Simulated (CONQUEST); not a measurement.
Band-structure run of Os

The run: band-structure run of Os (Fm-3m, 2 atoms in the cell). Method and program: Kohn-Sham DFT of a periodic cell, BP86, PseudoDojo NC PBE, no spin polarisation (CONQUEST 1.3).

The structure derives from an entry of the Crystallography Open Database.

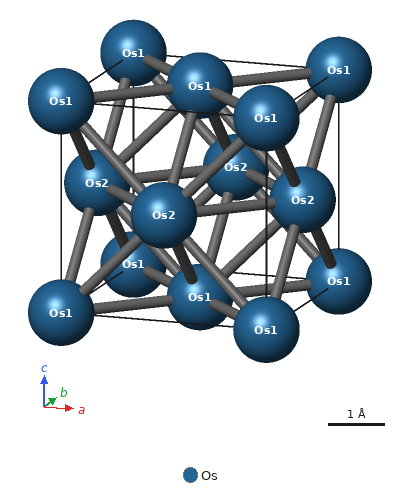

Fig. 1: The structure (ball-and-stick view of the cell 2 times as large as that of the calculation, set on its symmetry axes, seen slightly off an axis; atoms are numbered from 1 in the order of the input).

### Key numbers

- outcome: converged
- space group (tolerance 0.01 Å): Fm-3m (225)
- electrons treated: 32
- Fermi energy of the self-consistent step: −6.110 eV
- gap on the band path: 0.00 eV
- hardware: 1 thread of Intel Xeon @ 2.90GHz (Ice Lake), 16 GiB of memory available, shared host
- wall time: 4 s
- peak memory: 0.24 GiB

### Remarks

Further notes kept with the run: read_and_write: Functional in input file differs to pseudopotential but proceeding: -106132 101. Points of doubt noted for this run: potential of other functional; small atomic basis. Spin–orbit coupling is left out, which matters for Os.

### Input file
```
IO.Title Os
IO.Coordinates coords.dat
IO.FractionalAtomicCoords T
IO.Iprint 2
IO.Iprint_init 1
General.NumberOfSpecies 1
General.PseudopotentialType hamann
General.FunctionalType -106132
General.DifferentFunctional T
AtomMove.TypeOfRun static
AtomMove.FullStress T
Grid.GridCutoff 120
DM.SolutionMethod diagon
Diag.MPMesh F
Diag.kT 0.00099223
minE.SCTolerance 1e-6
SC.MaxIters 100
minE.SelfConsistent F
General.LoadRho T
Diag.KspaceLines T
Diag.NumKptLines 9
Diag.NumKpts 8
IO.writeDOS T
%block ChemicalSpeciesLabel
1 190.200 Os
%endblock
%block Diag.KpointLines
0.000000 0.000000 0.000000
0.000000 0.500000 0.000000
0.000000 0.500000 0.000000
0.500000 0.500000 0.000000
0.500000 0.500000 0.000000
0.000000 0.000000 0.000000
0.000000 0.000000 0.000000
0.000000 0.000000 0.500000
0.000000 0.000000 0.500000
0.000000 0.500000 0.500000
0.000000 0.500000 0.500000
0.500000 0.500000 0.500000
0.500000 0.500000 0.500000
0.000000 0.000000 0.500000
0.000000 0.500000 0.000000
0.000000 0.500000 0.500000
0.500000 0.500000 0.000000
0.500000 0.500000 0.500000
%endblock
```

Command:
```bash
Conquest (self-consistent run, then this one in the same folder)
```

### What the program printed
```
Simulation cell dimensions:     5.1980 a0 x     5.1980 a0 x     7.3510 a0

      Atomic coordinates (a0)
         Atom         X         Y         Z  Species
            1    0.0000    0.0000    0.0000        1
            2    2.5990    2.5990    3.6755        1
    Using
        This calculation includes non-local pseudopotentials,
         with a maximum core radius of      7.39596788

    Job title: Os
    Job to be run: static calculation

    Ground state search:
      Support functions represented with PAO basis
      1:1 PAO to SF mapping
      Non-spin-polarised electrons
      Solving for the K matrix using diagonalisation
      Using Fermi-Dirac smearing

    Integration grid size:     32 x   32 x   40

    Integration grid spacing:  0.162 a0 x 0.162 a0 x 0.184 a0

    Number of species:  1
    --------------------------------------------------------
    |   #  mass (au)  Charge (e)  SF Rad (a0)  NSF  Label  |
    --------------------------------------------------------
    |   1    190.200      16.000        7.719   13  Os     |
    --------------------------------------------------------

    LibXC version:  6. 2. 2
    Using the GGA functional Becke 88
    Using the GGA functional Perdew 86

           radial cut-off to be used is taken to be max PAO cut-off radius for this species:    7.395968

           greatest ang. mom. for making density from PAOs:  2
    Minimum blocs/proc is      640. Maximum blocs/proc is      640
    set_atom_dens: In set_atomic_density, electrons :      32.000000000000
 matrix_size & matrix_size_padH =           26          26

    Screened ion int: energy:    -147.683272662384 Ha

          Harris-Foulkes Energy            :      -202.502548118294897 Ha
          GroundState Energy (E-(1/2)TS)   :      -202.502647218641158 Ha
          Free Energy (E-TS)               :      -202.502746318987420 Ha
          DFT Total Energy                 :      -202.348383992860931 Ha
          Total number of electrons        :        32.000016227984041
      | Number of electrons      =        32.000016
      |* band energy as 2Tr[K.H] =       -42.214628818696426 Ha
      |  screened ion-ion energy =      -147.683272662383587 Ha
      |  Ha correction           =         0.380998250565270 Ha
      |  XC correction           =       -12.985644887780136 Ha
      | GS Energy as E-(1/2)TS   =      -202.502647218641158 Ha
      | Free Energy as E-TS      =      -202.502746318987420 Ha
      |* Harris-Foulkes energy   =      -202.502548118294897 Ha
      |* DFT total energy        =      -202.348383992860931 Ha
      |  estimated accuracy      =        -0.154164125433965 Ha
    get_E_and_F: Change in energy during last step of electronic optimisation:  0.00000E+00

    BIBLIOGRAPHY: Please consider citing the following references in the conquest.bib file

    CONQUEST:         Bowler2002pt, Miyazaki2004, Nakata2020
    Basis:            Bowler2019
    DM:               Bowler:2006xr
    Pseudopotentials: Hamann2013, Bowler2019
    XC references from LibXC:

    Warnings written to file Conquest_warnings; please check
```

### File coords.dat
```
    5.1979664323     0.0000000000     0.0000000000
    0.0000000000     5.1979664323     0.0000000000
    0.0000000000     0.0000000000     7.3510346248
2
  0.0000000000   0.0000000000   0.0000000000 1 T T T
  0.5000000000   0.5000000000   0.5000000000 1 T T T
```
